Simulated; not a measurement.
**Geometry relaxation of Ir (part 1 of 2)**

The run: geometry relaxation of Ir (4 atoms in the cell). Method and program: DFT r2SCAN, scalar-relativistic, plane waves, PAW, no spin polarisation.

The structure was made by swapping elements on the sites of another compound; it need not be a known phase. It belongs to a series of runs on one base structure; here: Ge -> Ir on all its sites, cell and atoms relaxed. Figures and captions count atoms from 1; the log counts them from 0 in places.

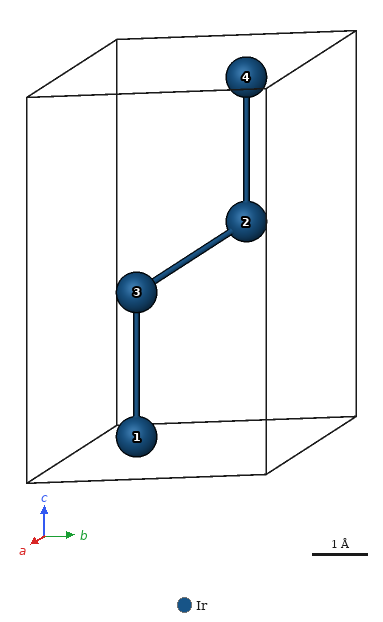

**Figure 1.** The input geometry (ball-and-stick view of the cell of the calculation, seen slightly off an axis; atoms are numbered from 1 in the order of the input). An atom can appear more than once, as a periodic image.

Input file:
```yaml
crystal:
  lattice:
    - [4.4522481964, 0.0, 0.0]
    - [-2.2261240983, 3.8557600421, 0.0]
    - [0.0, 0.0, 7.3572303939]
  atoms:
    - { symbol: Ir, position: [0.6666666667, 0.3333333333, 0.0629814343] }
    - { symbol: Ir, position: [0.3333333333, 0.6666666667, 0.5629814343] }
    - { symbol: Ir, position: [0.6666666667, 0.3333333333, 0.4370185657] }
    - { symbol: Ir, position: [0.3333333333, 0.6666666667, 0.9370185657] }
basis:
  ecutwfc: 500
kpoints:
  mp_grid: { grid: [6, 6, 4] }
hamiltonian:
  xc: r2scan
scf:
  occupations: { method: gaussian, width: 0.1 }
output:
  forces: true
  stress: true
  eigenvalues: true
relax:
  adjacent_minimum: "off"
  f_tol: 0.05
  max_steps: 60
  cell: { stress_tol: 0.5 }
```

Launched with:
```bash
dft run input.yaml --threads 1 --pin off --max-ram 2560MiB --backend cpu --events-out ev --progress --plain --runs-dir out
```

Output:
```
Engine: dft, aarch64-unknown-linux-gnu
Pseudopotentials: kind: paw
Pseudopotential: Ir, paw, valence charge 17, recommended cutoff 500 eV (meta_gga), Ir.paw
Functional definition: r2SCAN
  parameter k0 = 0.174
  parameter k1 = 0.065
  parameter a1 = 4.9479
  exchange = r2scan_x(k0 = k0, k1 = k1, a1 = a1)
  correlation = r2scan_c
Crystal: 4 atoms, lattice volume = 126.300 Å³
Basis set: ecut = 500 eV, 3225 PW (Γ), exchange–correlation on 144×144×216 points (64 copies of the dense FFT grid, shifted against one another)
Bands: 41, of which v1, the nominal top of the filled ones, is band 34 counted from 1 (33 counted from 0)
Symmetry: 24 space group operations
Space group: P63/mmc (ITA 194), of the structure as read, at distance tolerance 5.0e-5 Å
k-points: 21 of 144
Non-local potential: Ir, projectors of the file, l = 0: 3, l = 1: 2, l = 2: 2, l = 3: 1
PAW form: soft (Blöchl's): semilocal exchange-correlation on the pseudo side does not see the compensation charge
PAW frozen core: Ir, regenerated for the run's functional (the file was generated under x = pbe(κ = 0.804, μ = 0.2195149727645171), c = pbe(β = 0.06672455060314922))
PAW one-centre angular grid: Ir, 590 points (default); XC on 160 Gauss nodes
Initial density: superposition of atomic densities (neutral atoms: chi_scale 0, normalization atom), corrected by the library's trained network
Initial wavefunctions: pseudopotential atomic-orbital guess
Functional: x = r2scan, c = r2scan; τ floored in thin density (d = 2e-4 eV/Å³)
SCF iter   1: F=—  HF=-47785.001732 eV  |F-HF|=—  |Δ(HF+E_count)|=         —  Δρ=1.25e-2  dr2=1.88e-1  dr2_τ=8.57e-2  ethr=1.77e-3  ⟨swp⟩=5.0  Hψ=3084  notcnv=0
preconditioner: auto → LDOS  [metal: Δε(μ)=0.010 eV  Ē_g=3.942 eV  σ=0.100 eV  W_gap=0.06  n_scr=34 (ndim 8)  ℏωp=19.8 eV  f_vac=0.123  D(μ)=11.41/eV (n_scr^D=134)  β→1.0]
SCF iter   2: F=—  HF=-47784.983784 eV  |F-HF|=—  |Δ(HF+E_count)|=   1.79e-2  Δρ=3.90e-3  dr2=1.35e-2  dr2_τ=1.45e-2  ethr=2.76e-4  ⟨swp⟩=2.0  Hψ=1542  notcnv=0  defer=12
SCF iter   3: F=—  HF=-47784.989047 eV  |F-HF|=—  |Δ(HF+E_count)|=   5.26e-3  Δρ=1.65e-3  dr2=4.69e-3  dr2_τ=7.12e-4  ethr=1.98e-5  ⟨swp⟩=2.0  Hψ=1493  notcnv=0  defer=12
SCF iter   4: F=—  HF=-47784.988300 eV  |F-HF|=—  |Δ(HF+E_count)|=   7.47e-4  Δρ=7.18e-4  dr2=8.70e-4  dr2_τ=2.23e-5  ethr=6.89e-6  ⟨swp⟩=2.3  Hψ=1168  notcnv=0  defer=12
SCF iter   5: F=—  HF=-47784.988153 eV  |F-HF|=—  |Δ(HF+E_count)|=   1.47e-4  Δρ=2.36e-4  dr2=7.81e-5  dr2_τ=4.46e-6  ethr=1.28e-6  ⟨swp⟩=2.0  Hψ=1190  notcnv=0  defer=12
SCF iter   6: F=—  HF=-47784.988118 eV  |F-HF|=—  |Δ(HF+E_count)|=   3.48e-5  Δρ=4.48e-5  dr2=2.65e-6  dr2_τ=1.16e-7  ethr=1.15e-7  ⟨swp⟩=2.0  Hψ=1162  notcnv=0  defer=12
SCF iter   7: F=-47784.988118 eV  HF=-47784.988118 eV  |F-HF|=5.16e-8  |Δ(HF+E_count)|=   2.12e-7  Δρ=7.20e-6  dr2=8.64e-8  dr2_τ=1.83e-8  ethr=1.47e-10  ⟨swp⟩=5.1  Hψ=3700  notcnv=0
SCF 1 converged in 7 iterations: F = -47784.988118 eV  dr2 = 8.64e-8
  greatest PAW one-centre occupation: 1.000 electrons in one spin orbital (limit 2), on the Ir atom at site 3 (counted from 0), in its partial waves of l = 0
relax step   1: F+E_penalty+E_count = -47784.98811817 eV  Δ(F+E_penalty+E_count) = +0.000e0 eV  max|allowed force component| = 1.286e-1 eV/Å  Δτ_max = 0.0000 Å  P = -28.479 GPa  Ω = 126.300 Å³  (7 SCF iters, dr2 threshold 1.00e-7 eV, accepted)
Crystal: 4 atoms, lattice volume = 109.187 Å³
Basis set: ecut = 500 eV, 2779 PW (Γ), exchange–correlation on 144×144×216 points (64 copies of the dense FFT grid, shifted against one another)
Initial density: handed on by an earlier stage of this run
Initial wavefunctions: those handed on with the density
iter 1 solved again at ethr=1.11e-4 eV; its pass at ethr=3.10e-3 eV (dr2=7.55e-2 eV) is discarded
SCF iter   1: F=—  HF=-47786.205945 eV  |F-HF|=—  |Δ(HF+E_count)|=         —  Δρ=1.01e-2  dr2=7.49e-2  dr2_τ=2.44e0  ethr=1.11e-4  ⟨swp⟩=1.0  Hψ=4344  notcnv=0
preconditioner: auto → LDOS  [metal: Δε(μ)=0.012 eV  Ē_g=4.674 eV  σ=0.100 eV  W_gap=0.07  n_scr=34 (ndim 8)  ℏωp=21.3 eV  f_vac=0.070  D(μ)=10.48/eV (n_scr^D=134)  β→1.0]
SCF iter   2: F=—  HF=-47787.991918 eV  |F-HF|=—  |Δ(HF+E_count)|=    1.79e0  Δρ=6.24e-3  dr2=3.25e-2  dr2_τ=1.21e-2  ethr=1.10e-4  ⟨swp⟩=2.0  Hψ=1722  notcnv=0
SCF iter   3: F=—  HF=-47787.988322 eV  |F-HF|=—  |Δ(HF+E_count)|=   3.60e-3  Δρ=1.51e-3  dr2=1.43e-3  dr2_τ=1.74e-4  ethr=4.77e-5  ⟨swp⟩=2.0  Hψ=1338  notcnv=0
SCF iter   4: F=—  HF=-47787.989255 eV  |F-HF|=—  |Δ(HF+E_count)|=   9.33e-4  Δρ=4.53e-4  dr2=1.44e-4  dr2_τ=4.47e-5  ethr=2.10e-6  ⟨swp⟩=2.0  Hψ=1254  notcnv=0
SCF iter   5: F=—  HF=-47787.989256 eV  |F-HF|=—  |Δ(HF+E_count)|=   8.79e-7  Δρ=1.62e-4  dr2=1.48e-5  dr2_τ=3.55e-6  ethr=2.12e-7  ⟨swp⟩=2.4  Hψ=1422  notcnv=0
SCF iter   6: F=—  HF=-47787.989261 eV  |F-HF|=—  |Δ(HF+E_count)|=   4.70e-6  Δρ=4.46e-5  dr2=1.11e-6  dr2_τ=1.66e-7  ethr=2.18e-8  ⟨swp⟩=2.0  Hψ=1238  notcnv=0
SCF iter   7: F=-47787.989263 eV  HF=-47787.989263 eV  |F-HF|=2.59e-8  |Δ(HF+E_count)|=   1.77e-6  Δρ=1.28e-5  dr2=1.50e-7  dr2_τ=2.18e-8  ethr=5.88e-10  ⟨swp⟩=6.5  Hψ=3318  notcnv=0
SCF 2 converged in 7 iterations: F = -47787.989263 eV  dr2 = 1.50e-7
relax step   2: F+E_penalty+E_count = -47787.98926272 eV  Δ(F+E_penalty+E_count) = -3.001e0 eV  max|allowed force component| = 5.748e-2 eV/Å  Δτ_max = 0.0049 Å  P = -26.492 GPa  Ω = 109.187 Å³  energy of the carried Pulay correction = +6.208e-3 eV  (7 SCF iters, dr2 threshold 4.00e-7 eV, accepted)
Crystal: 4 atoms, lattice volume = 93.753 Å³
Basis set: ecut = 500 eV, 2383 PW (Γ), exchange–correlation on 144×144×216 points (64 copies of the dense FFT grid, shifted against one another)
iter 1 solved again at ethr=5.01e-5 eV; its pass at ethr=3.10e-3 eV (dr2=3.41e-2 eV) is discarded
SCF iter   1: F=—  HF=-47788.297258 eV  |F-HF|=—  |Δ(HF+E_count)|=         —  Δρ=8.81e-3  dr2=3.39e-2  dr2_τ=2.87e0  ethr=5.01e-5  ⟨swp⟩=1.0  Hψ=4376  notcnv=0
preconditioner: auto → LDOS  [metal: Δε(μ)=0.049 eV  Ē_g=5.559 eV  σ=0.100 eV  W_gap=0.26  n_scr=22 (ndim 8)  ℏωp=23.0 eV  f_vac=0.035  D(μ)=8.98/eV (n_scr^D=110)  β→1.0]
SCF iter   2: F=—  HF=-47790.126773 eV  |F-HF|=—  |Δ(HF+E_count)|=    1.83e0  Δρ=4.85e-3  dr2=1.97e-2  dr2_τ=4.91e-3  ethr=4.99e-5  ⟨swp⟩=2.0  Hψ=1722  notcnv=0
SCF iter   3: F=—  HF=-47790.123960 eV  |F-HF|=—  |Δ(HF+E_count)|=   2.81e-3  Δρ=1.22e-3  dr2=1.41e-3  dr2_τ=1.41e-4  ethr=2.90e-5  ⟨swp⟩=2.0  Hψ=1324  notcnv=0
SCF iter   4: F=—  HF=-47790.124414 eV  |F-HF|=—  |Δ(HF+E_count)|=   4.53e-4  Δρ=4.52e-4  dr2=8.12e-5  dr2_τ=3.96e-5  ethr=2.07e-6  ⟨swp⟩=2.0  Hψ=1224  notcnv=0
SCF iter   5: F=—  HF=-47790.124453 eV  |F-HF|=—  |Δ(HF+E_count)|=   3.94e-5  Δρ=1.02e-4  dr2=4.78e-6  dr2_τ=5.75e-7  ethr=1.19e-7  ⟨swp⟩=2.3  Hψ=1382  notcnv=0
SCF iter   6: F=—  HF=-47790.124460 eV  |F-HF|=—  |Δ(HF+E_count)|=   6.53e-6  Δρ=3.46e-5  dr2=1.14e-6  dr2_τ=1.64e-7  ethr=7.04e-9  ⟨swp⟩=2.6  Hψ=1575  notcnv=0
SCF iter   7: F=-47790.124459 eV  HF=-47790.124459 eV  |F-HF|=2.20e-9  |Δ(HF+E_count)|=   3.60e-7  Δρ=6.90e-6  dr2=4.66e-8  dr2_τ=7.37e-9  ethr=5.88e-10  ⟨swp⟩=7.0  Hψ=3187  notcnv=0
SCF 3 converged in 7 iterations: F = -47790.124459 eV  dr2 = 4.66e-8
relax step   3: F+E_penalty+E_count = -47790.12445945 eV  Δ(F+E_penalty+E_count) = -2.135e0 eV  max|allowed force component| = 1.040e-2 eV/Å  Δτ_max = 0.0008 Å  P = -15.386 GPa  Ω = 93.753 Å³  energy of the carried Pulay correction = +1.264e-2 eV  (7 SCF iters, dr2 threshold 4.00e-7 eV, accepted)
Crystal: 4 atoms, lattice volume = 81.650 Å³
Basis set: ecut = 500 eV, 2069 PW (Γ), exchange–correlation on 144×144×216 points (64 copies of the dense FFT grid, shifted against one another)
iter 1 solved again at ethr=1.92e-5 eV; its pass at ethr=3.10e-3 eV (dr2=1.30e-2 eV) is discarded
SCF iter   1: F=—  HF=-47788.944085 eV  |F-HF|=—  |Δ(HF+E_count)|=         —  Δρ=6.76e-3  dr2=1.30e-2  dr2_τ=2.62e0  ethr=1.92e-5  ⟨swp⟩=1.7  Hψ=4413  notcnv=0
preconditioner: auto → LDOS  [metal: Δε(μ)=0.019 eV  Ē_g=6.476 eV  σ=0.100 eV  W_gap=0.11  n_scr=22 (ndim 8)  ℏωp=24.7 eV  f_vac=0.017  D(μ)=7.97/eV (n_scr^D=98)  β→1.0]
SCF iter   2: F=—  HF=-47790.523645 eV  |F-HF|=—  |Δ(HF+E_count)|=    1.58e0  Δρ=3.50e-3  dr2=1.16e-2  dr2_τ=1.34e-3  ethr=1.90e-5  ⟨swp⟩=2.3  Hψ=1743  notcnv=0
SCF iter   3: F=—  HF=-47790.521556 eV  |F-HF|=—  |Δ(HF+E_count)|=   2.09e-3  Δρ=9.57e-4  dr2=9.34e-4  dr2_τ=2.16e-4  ethr=1.71e-5  ⟨swp⟩=2.0  Hψ=1303  notcnv=0
SCF iter   4: F=—  HF=-47790.521976 eV  |F-HF|=—  |Δ(HF+E_count)|=   4.20e-4  Δρ=4.69e-4  dr2=1.72e-4  dr2_τ=3.15e-5  ethr=1.37e-6  ⟨swp⟩=2.0  Hψ=1299  notcnv=0
SCF iter   5: F=—  HF=-47790.521941 eV  |F-HF|=—  |Δ(HF+E_count)|=   3.48e-5  Δρ=1.47e-4  dr2=1.83e-5  dr2_τ=3.03e-6  ethr=2.53e-7  ⟨swp⟩=2.0  Hψ=1354  notcnv=0
SCF iter   6: F=—  HF=-47790.521942 eV  |F-HF|=—  |Δ(HF+E_count)|=   8.27e-7  Δρ=4.33e-5  dr2=1.18e-6  dr2_τ=2.07e-7  ethr=2.69e-8  ⟨swp⟩=2.0  Hψ=1252  notcnv=0
SCF iter   7: F=-47790.521942 eV  HF=-47790.521942 eV  |F-HF|=9.24e-9  |Δ(HF+E_count)|=   9.00e-7  Δρ=7.34e-6  dr2=3.61e-8  dr2_τ=3.45e-9  ethr=5.88e-10  ⟨swp⟩=6.7  Hψ=3324  notcnv=0
SCF 4 converged in 7 iterations: F = -47790.521942 eV  dr2 = 3.61e-8
  greatest PAW one-centre occupation: 1.001 electrons in one spin orbital (limit 2), on the Ir atom at site 3 (counted from 0), in its partial waves of l = 1
relax step   4: F+E_penalty+E_count = -47790.52194246 eV  Δ(F+E_penalty+E_count) = -3.975e-1 eV  max|allowed force component| = 1.054e-1 eV/Å  Δτ_max = 0.0049 Å  P = +8.558 GPa  Ω = 81.650 Å³  energy of the carried Pulay correction = +1.835e-2 eV  (7 SCF iters, dr2 threshold 4.00e-7 eV, accepted)
Crystal: 4 atoms, lattice volume = 85.575 Å³
Basis set: ecut = 500 eV, 2177 PW (Γ), exchange–correlation on 144×144×216 points (64 copies of the dense FFT grid, shifted against one another)
iter 1 solved again at ethr=1.01e-5 eV; its pass at ethr=3.10e-3 eV (dr2=6.84e-3 eV) is discarded
SCF iter   1: F=—  HF=-47790.296346 eV  |F-HF|=—  |Δ(HF+E_count)|=         —  Δρ=4.08e-3  dr2=7.77e-3  dr2_τ=4.03e-1  ethr=1.01e-5  ⟨swp⟩=2.7  Hψ=4195  notcnv=0
preconditioner: auto → LDOS  [metal: Δε(μ)=0.004 eV  Ē_g=6.071 eV  σ=0.100 eV  W_gap=0.02  n_scr=22 (ndim 8)  ℏωp=24.1 eV  f_vac=0.033  D(μ)=8.62/eV (n_scr^D=110)  β→1.0]
SCF iter   2: F=—  HF=-47790.607190 eV  |F-HF|=—  |Δ(HF+E_count)|=   3.11e-1  Δρ=4.47e-3  dr2=1.61e-2  dr2_τ=2.66e-3  ethr=1.01e-5  ⟨swp⟩=2.1  Hψ=1723  notcnv=0
SCF iter   3: F=—  HF=-47790.603233 eV  |F-HF|=—  |Δ(HF+E_count)|=   3.96e-3  Δρ=1.65e-3  dr2=2.72e-3  dr2_τ=1.70e-4  ethr=1.01e-5  ⟨swp⟩=2.0  Hψ=1264  notcnv=0
SCF iter   4: F=—  HF=-47790.602689 eV  |F-HF|=—  |Δ(HF+E_count)|=   5.44e-4  Δρ=7.94e-4  dr2=3.60e-4  dr2_τ=8.54e-5  ethr=3.99e-6  ⟨swp⟩=3.0  Hψ=1670  notcnv=0
SCF iter   5: F=—  HF=-47790.602694 eV  |F-HF|=—  |Δ(HF+E_count)|=   4.52e-6  Δρ=3.14e-4  dr2=7.18e-5  dr2_τ=4.40e-6  ethr=5.30e-7  ⟨swp⟩=2.1  Hψ=1265  notcnv=0
SCF iter   6: F=—  HF=-47790.602685 eV  |F-HF|=—  |Δ(HF+E_count)|=   8.25e-6  Δρ=7.34e-5  dr2=3.15e-6  dr2_τ=5.57e-7  ethr=1.06e-7  ⟨swp⟩=2.0  Hψ=1231  notcnv=0
SCF iter   7: F=-47790.602686 eV  HF=-47790.602686 eV  |F-HF|=1.30e-8  |Δ(HF+E_count)|=   1.53e-7  Δρ=6.92e-6  dr2=2.25e-8  dr2_τ=6.75e-9  ethr=5.88e-10  ⟨swp⟩=3.1  Hψ=3675  notcnv=0
SCF 5 converged in 7 iterations: F = -47790.602686 eV  dr2 = 2.25e-8
  greatest PAW one-centre occupation: 1.000 electrons in one spin orbital (limit 2), on the Ir atom at site 2 (counted from 0), in its partial waves of l = 1
relax step   5: F+E_penalty+E_count = -47790.60268565 eV  Δ(F+E_penalty+E_count) = -8.074e-2 eV  max|allowed force component| = 9.672e-3 eV/Å  Δτ_max = 0.0114 Å  P = -1.601 GPa  Ω = 85.575 Å³  energy of the carried Pulay correction = +1.643e-2 eV  (7 SCF iters, dr2 threshold 4.00e-7 eV, accepted)
Crystal: 4 atoms, lattice volume = 84.870 Å³
iter 1 solved again at ethr=3.90e-7 eV; its pass at ethr=3.10e-3 eV (dr2=2.65e-4 eV) is discarded
SCF iter   1: F=—  HF=-47790.595122 eV  |F-HF|=—  |Δ(HF+E_count)|=         —  Δρ=8.05e-4  dr2=2.57e-4  dr2_τ=1.71e-2  ethr=3.90e-7  ⟨swp⟩=2.4  Hψ=4093  notcnv=0
preconditioner: auto → LDOS  [metal: Δε(μ)=0.020 eV  Ē_g=6.158 eV  σ=0.100 eV  W_gap=0.11  n_scr=22 (ndim 8)  ℏωp=24.2 eV  f_vac=0.030  D(μ)=8.58/eV (n_scr^D=110)  β→1.0]
SCF iter   2: F=—  HF=-47790.607068 eV  |F-HF|=—  |Δ(HF+E_count)|=   1.19e-2  Δρ=9.11e-4  dr2=5.60e-4  dr2_τ=7.69e-5  ethr=3.78e-7  ⟨swp⟩=2.4  Hψ=1598  notcnv=0
SCF iter   3: F=—  HF=-47790.606950 eV  |F-HF|=—  |Δ(HF+E_count)|=   1.19e-4  Δρ=4.12e-4  dr2=1.38e-4  dr2_τ=6.54e-6  ethr=3.78e-7  ⟨swp⟩=2.3  Hψ=1287  notcnv=0
SCF iter   4: F=—  HF=-47790.606927 eV  |F-HF|=—  |Δ(HF+E_count)|=   2.26e-5  Δρ=1.29e-4  dr2=8.15e-6  dr2_τ=8.65e-7  ethr=2.02e-7  ⟨swp⟩=2.1  Hψ=1222  notcnv=0
SCF iter   5: F=—  HF=-47790.606935 eV  |F-HF|=—  |Δ(HF+E_count)|=   7.98e-6  Δρ=1.99e-4  dr2=2.62e-5  dr2_τ=2.66e-6  ethr=1.20e-8  ⟨swp⟩=2.0  Hψ=1583  notcnv=0
SCF iter   6: F=—  HF=-47790.606931 eV  |F-HF|=—  |Δ(HF+E_count)|=   3.45e-6  Δρ=3.91e-5  dr2=1.32e-6  dr2_τ=9.09e-8  ethr=1.20e-8  ⟨swp⟩=2.0  Hψ=1582  notcnv=0
SCF iter   7: F=-47790.606931 eV  HF=-47790.606931 eV  |F-HF|=1.20e-8  |Δ(HF+E_count)|=   2.65e-7  Δρ=5.67e-6  dr2=2.44e-8  dr2_τ=1.73e-9  ethr=5.88e-10  ⟨swp⟩=2.2  Hψ=2921  notcnv=0
SCF 6 converged in 7 iterations: F = -47790.606931 eV  dr2 = 2.44e-8
```

The r2SCAN cell relaxation behind this (4 atoms in its input) took 2 min of wall time on one thread of Arm Neoverse V1, with a peak memory of 0.71 GiB. The host was shared, so the time is rough. The program was a development build.
